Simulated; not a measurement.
# How the lattice of Si takes up heat

Si (space group P6/mmm, No. 191), with a = 2.608 Å and c = 2.472 Å. The phonons behind the curve were computed with LDA from force constants that density-functional perturbation theory gave on 6 × 6 × 4 wavevectors, at the computed lattice constants.

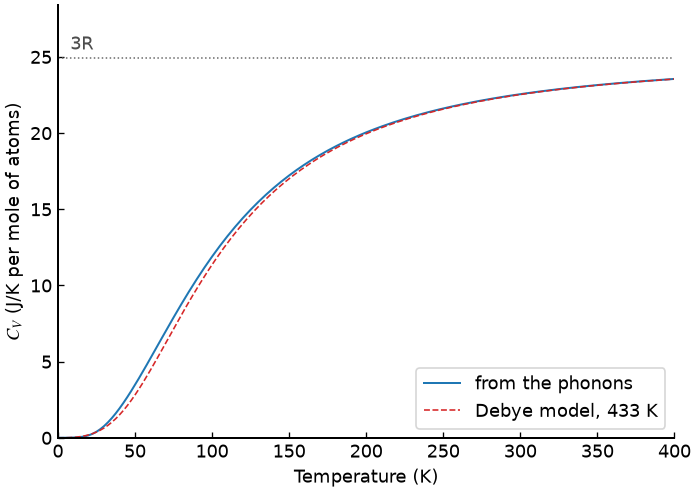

At 300 K the heat capacity is 22.5 J/K per mole of atoms, 90 % of the classical 3R = 24.9. It passes half of the classical value at 104 K. The highest phonon frequency is 365 cm⁻¹, which corresponds to 525 K: far below that temperature the stiffest modes are hardly excited. The dashed line is a Debye model with 433 K, taken from the second moment of the spectrum. It departs most near 65 K, where it is 0.8 J/K lower than the sum over the computed modes. The calculation is harmonic and at constant volume, so a measured heat capacity at constant pressure lies somewhat higher at high temperature.

Si normally takes another structure (Fd3̄m).

Measured cost: 99 s on 4 threads of Intel Xeon 6975P-C (Granite Rapids), shared host (DFPT phonons, LDA, Si, 1 atom, k-mesh 18×18×16, cutoff 420 eV, q-mesh 6×6×4).
